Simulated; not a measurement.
# Geometry relaxation of Si

The run: geometry relaxation of Si (P6₃/mmc, 4 atoms in the cell). Method and program: DFT PBE, scalar-relativistic, plane waves, PAW, no spin polarisation.

The structure derives from a Materials Project entry. It belongs to a series of runs on one base structure; here: relaxed at 5 GPa.

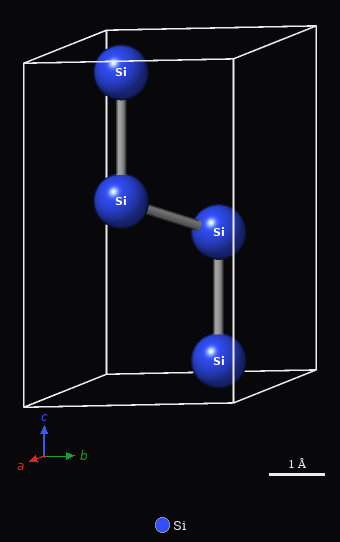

The input geometry (ball-and-stick view of the cell of the calculation, seen slightly off an axis).

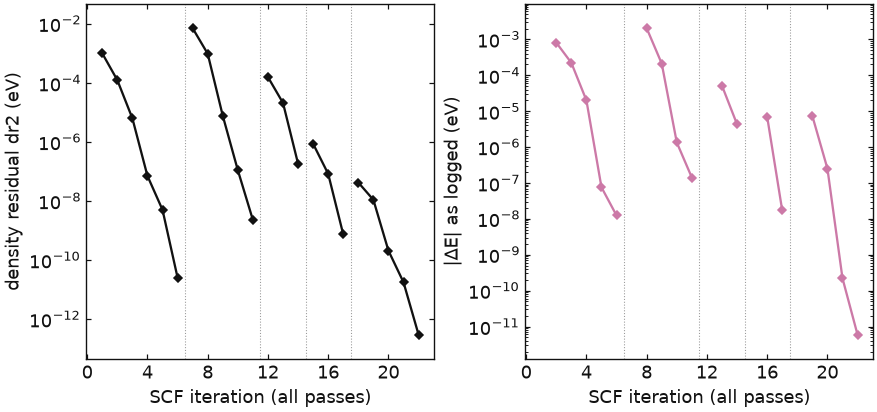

Convergence of the self-consistent field: density residual dr2 and size of the energy change against the SCF iteration. The dotted lines part the SCF passes of the relaxation: geometry steps, rejected trials and re-solves on a re-selected basis. The 5 passes take 3 to 6 iterations each, 22 in all.

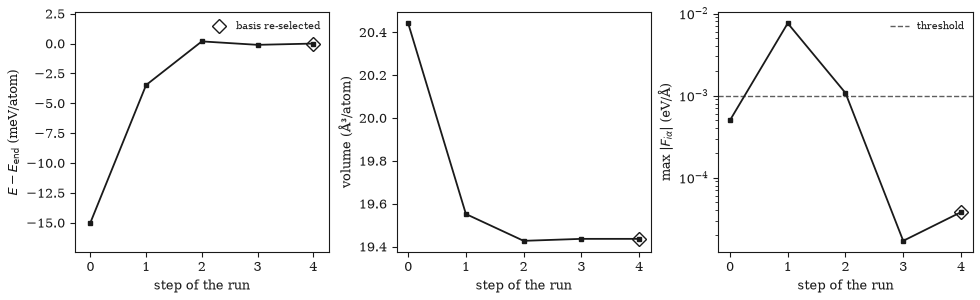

Progress of the relaxation, step by step (the first geometry is step 0 here and step 1 in the log).

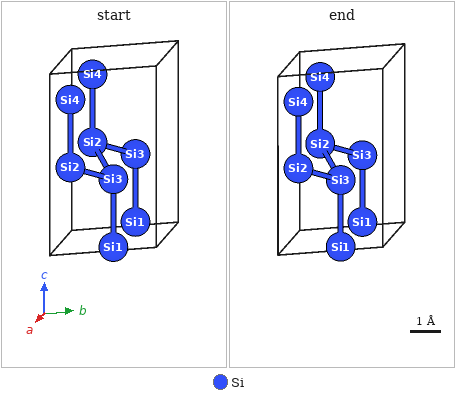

Before (left) and after (right) the relaxation, at one scale (ball-and-stick view of the cell of the calculation, repeated 2 × 1 × 1, seen slightly off an axis). No atom moves by more than 0.005 Å relative to the cell. The volume changes by −4.9 %, with a = b 3.851 → 3.786 Å (−1.7 %), c 6.366 → 6.264 Å (−1.6 %). Distances before and after: Si1–Si3 2.381 → 2.341 Å, Si1–Si4 2.364 → 2.324 Å. The space group stays P6_3/mmc (No. 194). Over 3 geometry steps the energy rises by 14.9 meV per atom. With the target pressure of 5 GPa, the enthalpy E + pV changes by −16.5 meV per atom. The largest force component goes from 0.0005 to under 0.0001 eV/Å. Pressure: 0.00 GPa at the start and 4.99 GPa at the end. A last SCF at the same geometry on a re-selected plane-wave basis shifts the energy by +0.1 meV per atom. (Atoms are counted from 1 in the order of the input.)

The input and output of the run follow.

Input:
```yaml
crystal:
  lattice:
    - [3.8512434487, 0.0, 0.0]
    - [-1.9256217244, 3.3352746627, 0.0]
    - [0.0, 0.0, 6.3658255622]
  atoms:
    - { symbol: Si, position: [0.3333333333, 0.6666666667, 0.0629474408] }
    - { symbol: Si, position: [0.6666666667, 0.3333333333, 0.5629474408] }
    - { symbol: Si, position: [0.3333333333, 0.6666666667, 0.4370525592] }
    - { symbol: Si, position: [0.6666666667, 0.3333333333, 0.9370525592] }
basis:
  ecutwfc: 420
kpoints:
  mp_grid: { grid: [12, 12, 6] }
hamiltonian:
  xc: pbe
scf:
  occupations: { method: fixed }
output:
  forces: true
  stress: true
  eigenvalues: true
relax:
  adjacent_minimum: "off"
  f_tol: 0.001
  max_steps: 60
  cell: { stress_tol: 0.02, p_target: 5.0 }
```

Run as:
```bash
dft run input.yaml --threads 1 --pin off --max-ram 3072MiB --backend cpu --events-out ev --progress --plain --runs-dir out
```

Output:
```
Engine: dft, x86_64-unknown-linux-gnu
Pseudopotentials: kind: paw
Pseudopotential: Si, paw, valence charge 4, recommended cutoff 420 eV (normal), Si.paw
Functional definition: PBE
  parameter kappa = 0.804
  parameter beta = 0.06672455060314922
  exchange = pbe_x(kappa = kappa, mu = beta*pi^2/3)
  correlation = pbe_c(beta = beta)
Crystal: 4 atoms, lattice volume = 81.769 Å³
Basis set: ecut = 420 eV, 1617 PW (Γ), exchange–correlation on 54×54×90 points (8 copies of the dense FFT grid, shifted against one another)
Bands: 12, of which v1, the nominal top of the filled ones, is band 8 counted from 1 (7 counted from 0)
Symmetry: 24 space group operations
Space group: P63/mmc (ITA 194), of the structure as read, at distance tolerance 4.3e-5 Å
k-points: 76 of 864
Non-local potential: Si, projectors of the file, l = 0: 2, l = 1: 2, l = 2: 2
PAW form: soft (Blöchl's): semilocal exchange-correlation on the pseudo side does not see the compensation charge
PAW one-centre angular grid: Si, 110 points (default); XC on 64 Gauss nodes
Initial density: superposition of atomic densities (neutral atoms: chi_scale 0, normalization atom), corrected by the library's trained network
Initial wavefunctions: pseudopotential atomic-orbital guess
Functional: x = pbe(κ = 0.804, μ = 0.2195149727645171), c = pbe(β = 0.06672455060314922)
SCF iter   1: F=—  HF=-2543.195159 eV  |F-HF|=—  |Δ(HF+E_count)|=         —  Δρ=1.16e-3  dr2=9.98e-4  ethr=1.77e-3  ⟨swp⟩=4.3  Hψ=5326  notcnv=0  defer=134
preconditioner: auto → none  [insulator: Δε(μ)=0.452 eV  Ē_g=7.804 eV  n_scr=10 (ndim 8)  ℏωp=16.4 eV  f_vac=0.000  ε∞_Penn≈5.4]
SCF iter   2: F=—  HF=-2543.195970 eV  |F-HF|=—  |Δ(HF+E_count)|=   8.11e-4  Δρ=4.87e-4  dr2=1.24e-4  ethr=6.24e-6  ⟨swp⟩=2.1  Hψ=2240  notcnv=0  defer=148
SCF iter   3: F=—  HF=-2543.196192 eV  |F-HF|=—  |Δ(HF+E_count)|=   2.22e-4  Δρ=1.15e-4  dr2=6.30e-6  ethr=7.76e-7  ⟨swp⟩=2.0  Hψ=1642  notcnv=0  defer=144
SCF iter   4: F=—  HF=-2543.196212 eV  |F-HF|=—  |Δ(HF+E_count)|=   2.00e-5  Δρ=8.32e-6  dr2=7.10e-8  ethr=3.94e-8  ⟨swp⟩=2.0  Hψ=1495  notcnv=0  defer=98
iter 5 did not close the SCF: its close was put off for the readings that it lacked (scf_convergence_deferred on its scf_iter line)
SCF iter   5: F=-2543.196212 eV  HF=-2543.196212 eV  |F-HF|=1.03e-8  |Δ(HF+E_count)|=   7.55e-8  Δρ=2.49e-6  dr2=5.05e-9  ethr=4.43e-10  ⟨swp⟩=2.3  Hψ=1490  notcnv=0  defer=98
SCF iter   6: F=-2543.196212 eV  HF=-2543.196212 eV  |F-HF|=7.05e-11  |Δ(HF+E_count)|=   1.24e-8  Δρ=1.94e-7  dr2=2.55e-11  ethr=3.16e-11  ⟨swp⟩=5.1  Hψ=5377  notcnv=0
SCF 1 converged in 6 iterations: F = -2543.196212 eV  dr2 = 2.55e-11
  greatest PAW one-centre occupation: 0.632 electrons in one spin orbital (limit 2), on the Si atom at site 3 (counted from 0), in its partial waves of l = 0
relax step   1: F+E_penalty+E_count = -2543.19621169 eV  Δ(F+E_penalty+E_count) = +0.000e0 eV  max|allowed force component| = 5.013e-4 eV/Å  Δτ_max = 0.0000 Å  P = +0.002 GPa  Ω = 81.769 Å³  (6 SCF iters, dr2 threshold 1.00e-7 eV, accepted)
Crystal: 4 atoms, lattice volume = 78.209 Å³
Basis set: ecut = 420 eV, 1521 PW (Γ), exchange–correlation on 54×54×90 points (8 copies of the dense FFT grid, shifted against one another)
Initial density: handed on by an earlier stage of this run
Initial wavefunctions: those handed on with the density
iter 1 solved again at ethr=4.26e-5 eV; its pass at ethr=3.10e-3 eV (dr2=6.82e-3 eV) is discarded
SCF iter   1: F=—  HF=-2543.152394 eV  |F-HF|=—  |Δ(HF+E_count)|=         —  Δρ=2.54e-3  dr2=7.09e-3  ethr=4.26e-5  ⟨swp⟩=1.9  Hψ=5664  notcnv=0  defer=140
preconditioner: auto → none  [insulator: Δε(μ)=0.376 eV  Ē_g=7.971 eV  n_scr=10 (ndim 8)  ℏωp=16.8 eV  f_vac=0.000  ε∞_Penn≈5.4]
SCF iter   2: F=—  HF=-2543.150340 eV  |F-HF|=—  |Δ(HF+E_count)|=   2.05e-3  Δρ=9.99e-4  dr2=9.70e-4  ethr=4.26e-5  ⟨swp⟩=1.8  Hψ=1164  notcnv=0  defer=131
SCF iter   3: F=—  HF=-2543.150128 eV  |F-HF|=—  |Δ(HF+E_count)|=   2.12e-4  Δρ=1.15e-4  dr2=7.72e-6  ethr=6.06e-6  ⟨swp⟩=3.0  Hψ=1676  notcnv=0  defer=148
SCF iter   4: F=—  HF=-2543.150129 eV  |F-HF|=—  |Δ(HF+E_count)|=   1.34e-6  Δρ=1.02e-5  dr2=1.11e-7  ethr=2.50e-9  ⟨swp⟩=7.5  Hψ=6324  notcnv=0
SCF iter   5: F=-2543.150129 eV  HF=-2543.150129 eV  |F-HF|=2.30e-9  |Δ(HF+E_count)|=   1.41e-7  Δρ=1.71e-6  dr2=2.29e-9  ethr=6.92e-10  ⟨swp⟩=2.2  Hψ=3542  notcnv=0
SCF 2 converged in 5 iterations: F = -2543.150129 eV  dr2 = 2.29e-9
  greatest PAW one-centre occupation: 0.635 electrons in one spin orbital (limit 2), on the Si atom at site 3 (counted from 0), in its partial waves of l = 0
relax step   2: F+E_penalty+E_count = -2543.15012908 eV  Δ(F+E_penalty+E_count) = +4.608e-2 eV  max|allowed force component| = 7.614e-3 eV/Å  Δτ_max = 0.0012 Å  P = +4.355 GPa  Ω = 78.209 Å³  energy of the carried Pulay correction = +4.956e-4 eV  (5 SCF iters, dr2 threshold 4.00e-7 eV, accepted)
Crystal: 4 atoms, lattice volume = 77.709 Å³
iter 1 solved again at ethr=9.36e-7 eV; its pass at ethr=3.10e-3 eV (dr2=1.50e-4 eV) is discarded
SCF iter   1: F=—  HF=-2543.135573 eV  |F-HF|=—  |Δ(HF+E_count)|=         —  Δρ=3.77e-4  dr2=1.57e-4  ethr=9.36e-7  ⟨swp⟩=2.5  Hψ=5506  notcnv=0  defer=147
preconditioner: auto → none  [insulator: Δε(μ)=0.343 eV  Ē_g=7.985 eV  n_scr=10 (ndim 8)  ℏωp=16.8 eV  f_vac=0.000  ε∞_Penn≈5.5]
SCF iter   2: F=—  HF=-2543.135521 eV  |F-HF|=—  |Δ(HF+E_count)|=   5.12e-5  Δρ=1.45e-4  dr2=2.09e-5  ethr=9.36e-7  ⟨swp⟩=2.0  Hψ=1380  notcnv=0  defer=147
SCF iter   3: F=-2543.135517 eV  HF=-2543.135517 eV  |F-HF|=1.22e-7  |Δ(HF+E_count)|=   4.32e-6  Δρ=1.76e-5  dr2=1.83e-7  ethr=2.50e-9  ⟨swp⟩=6.5  Hψ=6882  notcnv=0
SCF 3 converged in 3 iterations: F = -2543.135517 eV  dr2 = 1.83e-7
  greatest PAW one-centre occupation: 0.636 electrons in one spin orbital (limit 2), on the Si atom at site 3 (counted from 0), in its partial waves of l = 0
relax step   3: F+E_penalty+E_count = -2543.13551710 eV  Δ(F+E_penalty+E_count) = +1.461e-2 eV  max|allowed force component| = 1.077e-3 eV/Å  Δτ_max = 0.0001 Å  P = +5.052 GPa  Ω = 77.709 Å³  energy of the carried Pulay correction = +5.671e-4 eV  (3 SCF iters, dr2 threshold 4.00e-7 eV, accepted)
Crystal: 4 atoms, lattice volume = 77.746 Å³
iter 1 solved again at ethr=5.17e-9 eV; its pass at ethr=3.10e-3 eV (dr2=8.27e-7 eV) is discarded
SCF iter   1: F=—  HF=-2543.136679 eV  |F-HF|=—  |Δ(HF+E_count)|=         —  Δρ=2.97e-5  dr2=8.64e-7  ethr=5.17e-9  ⟨swp⟩=2.7  Hψ=5469  notcnv=0
preconditioner: auto → none  [insulator: Δε(μ)=0.340 eV  Ē_g=7.982 eV  n_scr=10 (ndim 8)  ℏωp=16.8 eV  f_vac=0.000  ε∞_Penn≈5.5]
SCF iter   2: F=—  HF=-2543.136672 eV  |F-HF|=—  |Δ(HF+E_count)|=   6.97e-6  Δρ=1.01e-5  dr2=8.30e-8  ethr=5.17e-9  ⟨swp⟩=2.0  Hψ=1517  notcnv=0
SCF iter   3: F=-2543.136672 eV  HF=-2543.136672 eV  |F-HF|=1.31e-9  |Δ(HF+E_count)|=   1.71e-8  Δρ=1.22e-6  dr2=7.39e-10  ethr=4.22e-11  ⟨swp⟩=4.6  Hψ=5857  notcnv=0
SCF 4 converged in 3 iterations: F = -2543.136672 eV  dr2 = 7.39e-10
relax step   4: F+E_penalty+E_count = -2543.13667172 eV  Δ(F+E_penalty+E_count) = -1.155e-3 eV  max|allowed force component| = 1.671e-5 eV/Å  Δτ_max = 0.0001 Å  P = +4.999 GPa  Ω = 77.746 Å³  energy of the carried Pulay correction = +5.618e-4 eV  (3 SCF iters, dr2 threshold 6.76e-9 eV, accepted)
Initial wavefunctions: pseudopotential atomic-orbital guess (no wavefunctions were taken with the density)
iter 1 solved again at ethr=3.77e-8 eV; its pass at ethr=3.10e-3 eV (dr2=6.03e-6 eV) is discarded
SCF iter   1: F=—  HF=-2543.136256 eV  |F-HF|=—  |Δ(HF+E_count)|=         —  Δρ=2.58e-5  dr2=4.24e-8  ethr=3.77e-8  ⟨swp⟩=3.0  Hψ=8056  notcnv=0  defer=149
SCF iter   2: F=—  HF=-2543.136248 eV  |F-HF|=—  |Δ(HF+E_count)|=   7.34e-6  Δρ=1.31e-5  dr2=1.10e-8  ethr=2.65e-10  ⟨swp⟩=2.0  Hψ=1520  notcnv=0  defer=129
SCF iter   3: F=—  HF=-2543.136249 eV  |F-HF|=—  |Δ(HF+E_count)|=   2.52e-7  Δρ=6.64e-7  dr2=2.09e-10  ethr=6.87e-11  ⟨swp⟩=2.0  Hψ=1520  notcnv=0  defer=129
SCF iter   4: F=—  HF=-2543.136249 eV  |F-HF|=—  |Δ(HF+E_count)|=  2.21e-10  Δρ=2.07e-7  dr2=1.78e-11  ethr=1.30e-12  ⟨swp⟩=2.4  Hψ=1569  notcnv=0  defer=129
SCF iter   5: F=-2543.136249 eV  HF=-2543.136249 eV  |F-HF|=9.09e-13  |Δ(HF+E_count)|=  5.91e-12  Δρ=3.07e-8  dr2=2.99e-13  ethr=1.00e-12  ⟨swp⟩=8.6  Hψ=6044  notcnv=0
SCF 5 converged in 5 iterations: F = -2543.136249 eV  dr2 = 2.99e-13
relax step   5: F+E_penalty+E_count = -2543.13624872 eV  Δ(F+E_penalty+E_count) = +4.230e-4 eV  max|allowed force component| = 3.835e-5 eV/Å  Δτ_max = 0.0000 Å  P = +4.988 GPa  Ω = 77.746 Å³  stress off target by 1.34e-2 GPa  SCF on the basis re-selected at this cell (its energy is not comparable with the rows above)  (5 SCF iters)
basis re-selected at this cell: Δ(F+E_penalty+E_count) = +4.230e-4 eV, ΔP = -0.011 GPa vs the last step (what re-selecting the basis moved, of the pressure what is left beyond the Pulay correction that the steps carried, after the strain that the cell walked since its last selection, with what the two solves' SCF thresholds leave and, on support functions, any second-order correction that the steps lacked; it is no measure of the basis error at this ecutwfc). This SCF's stress stands 1.34e-2 GPa from its target on what of the cell is left free (relax.cell.stress_tol is 2.00e-2 GPa) and its largest allowed force component is 3.83e-5 eV/Å (relax.f_tol is 1.00e-3 eV/Å): within both
SCF converged after 5 iterations
Free energy (F): -2543.136249 eV
Harris-Foulkes:  -2543.136249 eV  (|F-HF|=9.09e-13)
Internal energy: -2543.136249 eV  (E = F + TS)
E sigma→0 (E₀):  -2543.136249 eV
Fermi energy:    6.821259 eV
--- Per-component energies (eV) ---
  E_band       = 22.292096
  E_kinetic    = 163.680542
  E_local      = -107.119457  (includes V_loc(G=0)·N_el)
  E_nonlocal   = 104.803141
  E_hartree    = 29.685125
  E_xc         = -221.743721
  E_vxc        = -188.276308  (∫ρ·V_xc dr)
  E_paw        = -2051.453371  (= ΣΔE_a)
  E_vpaw       = -10.166098  (= ΣTr[D̂ρ^β])
  E_aug_tail   = 0.000023  (compensation charges beyond the density's cutoff)
  E_ewald      = -460.988531
  E_smearing   = -0.000000  (= −TS)
  E_closure    = -0.000000  (closes the sum)
  Σ components = -2543.136249   (vs F -2543.136249, Δ=0.00e0)
--- Forces (eV/Å), atoms counted from 1 ---
  atom   1  Si     0.00000000    -0.00000000     0.00003835
  atom   2  Si    -0.00000000    -0.00000000     0.00003835
  atom   3  Si     0.00000000     0.00000000    -0.00003835
  atom   4  Si     0.00000000     0.00000000    -0.00003835
  max |Σ_I F_I| component: 3.24e-17 eV/Å
--- Stress (GPa, compression-positive) ---
        4.986580      -0.000000      -0.000000
        0.000000       4.986580       0.000000
       -0.000000       0.000000       4.991769
  P = ⅓ Tr σ = 4.9883 GPa (49.883 kbar)
--- Band table (eV; the first three rows and the last of 76) ---
  k-point 0: bands = ["-5.6383", "-3.2705", "-0.5900", "5.2512", "5.2512", "6.4341", "6.8213", "6.8213", "7.9489", "8.7974", "8.7974", "9.1863"]
  k-point 1: bands = ["-5.5459", "-3.6105", "-0.0772", "5.3228", "5.3228", "5.5763", "6.6468", "6.6468", "8.0402", "8.9507", "8.9507", "9.4840"]
  k-point 2: bands = ["-5.2717", "-4.2409", "1.0666", "4.0470", "5.5323", "5.5323", "6.2643", "6.2643", "8.3078", "9.2193", "9.3154", "9.3154"]
  k-point 75: bands = ["-2.0709", "-2.0709", "-0.7343", "-0.7343", "2.1586", "2.1586", "4.7519", "4.7519", "8.3790", "8.3790", "10.3789", "10.3789"]
--- Relaxed structure (4 steps of the walk, 4 accepted, 1 SCFs on fresh bases) ---
  F+E_penalty+E_count = -2543.13624872 eV   max|allowed force component| = 3.835e-5 eV/Å   (the final SCF, on the basis selected at the relaxed cell)
  cell:  # Å, volume = 77.7455 Å³
    - [3.7858288207011603, 2.8377220735030977e-11, 1.7088830992179274e-34]
    - [-1.8929144103751554, 3.278623933092299, -2.334377725651758e-34]
    - [2.8246595835482154e-34, -2.8246595835482154e-34, 6.263581613554706]
  atoms:
    - { symbol: Si, position: [0.3333333333333332, 0.6666666666666665, 0.06313468663738218] }
    - { symbol: Si, position: [0.6666666666666665, 0.3333333333333333, 0.5631346866373822] }
    - { symbol: Si, position: [0.3333333333333332, 0.6666666666666665, 0.43686531336261775] }
    - { symbol: Si, position: [0.6666666666666665, 0.3333333333333333, 0.9368653133626176] }
```

Trajectory as extended XYZ (Å, eV, eV/Å), 5 frames, from step=1 to step=5:
```
4
Lattice="3.8512 0.0000 0.0000 -1.9256 3.3353 0.0000 0.0000 0.0000 6.3658" Properties=species:S:1:pos:R:3:forces:R:3 step=1 energy=-2543.19621 pressure_GPa=0.00
Si    0.0000    2.2235    0.4007    0.0000   0.0000  -0.0005
Si    1.9256    1.1118    3.5836    0.0000   0.0000  -0.0005
Si    0.0000    2.2235    2.7822    0.0000   0.0000   0.0005
Si    1.9256    1.1118    5.9651    0.0000   0.0000   0.0005
4
Lattice="3.7938 0.0000 0.0000 -1.8969 3.2855 0.0000 0.0000 0.0000 6.2746" Properties=species:S:1:pos:R:3:forces:R:3 step=2 energy=-2543.15013 pressure_GPa=4.36
Si    0.0000    2.1903    0.3962    0.0000   0.0000  -0.0076
Si    1.8969    1.0952    3.5335    0.0000   0.0000  -0.0076
Si    0.0000    2.1903    2.7411    0.0000   0.0000   0.0076
Si    1.8969    1.0952    5.8784    0.0000   0.0000   0.0076
4
Lattice="3.7851 0.0000 0.0000 -1.8926 3.2780 0.0000 0.0000 0.0000 6.2629" Properties=species:S:1:pos:R:3:forces:R:3 step=3 energy=-2543.13552 pressure_GPa=5.05
Si    0.0000    2.1853    0.3955    0.0000   0.0000  -0.0011
Si    1.8926    1.0927    3.5269    0.0000   0.0000  -0.0011
Si    0.0000    2.1853    2.7360    0.0000   0.0000   0.0011
Si    1.8926    1.0927    5.8674    0.0000   0.0000   0.0011
4
Lattice="3.7858 0.0000 0.0000 -1.8929 3.2786 0.0000 0.0000 0.0000 6.2636" Properties=species:S:1:pos:R:3:forces:R:3 step=4 energy=-2543.13667 pressure_GPa=5.00
Si    0.0000    2.1857    0.3954    0.0000   0.0000   0.0000
Si    1.8929    1.0929    3.5272    0.0000   0.0000   0.0000
Si    0.0000    2.1857    2.7363    0.0000   0.0000   0.0000
Si    1.8929    1.0929    5.8681    0.0000   0.0000   0.0000
4
Lattice="3.7858 0.0000 0.0000 -1.8929 3.2786 0.0000 0.0000 0.0000 6.2636" Properties=species:S:1:pos:R:3:forces:R:3 step=5 energy=-2543.13625 pressure_GPa=4.99
Si    0.0000    2.1857    0.3954    0.0000   0.0000   0.0000
Si    1.8929    1.0929    3.5272    0.0000   0.0000   0.0000
Si    0.0000    2.1857    2.7363    0.0000   0.0000   0.0000
Si    1.8929    1.0929    5.8681    0.0000   0.0000   0.0000
```

Key numbers:

- outcome: converged
- space group (tolerance 0.01 Å): P6₃/mmc (194)
- electrons treated: 16
- free energy: −2543.1362 eV
- Fermi energy: 6.821 eV
- gap on the k-point mesh: 0.34 eV
- pressure: 4.99 GPa
- final volume: 77.75 Å³
- largest force (length of the vector) at the end: under 0.001 eV/Å
- final cell: a = 3.786 Å, b = 3.786 Å, c = 6.264 Å, α = 90.00°, β = 90.00°, γ = 120.00°
- hardware: 1 thread of Intel Xeon @ 2.50GHz (Skylake/Cascade Lake), 64 GiB of memory available, shared host
- wall time: 22 s
- peak memory: 0.43 GiB
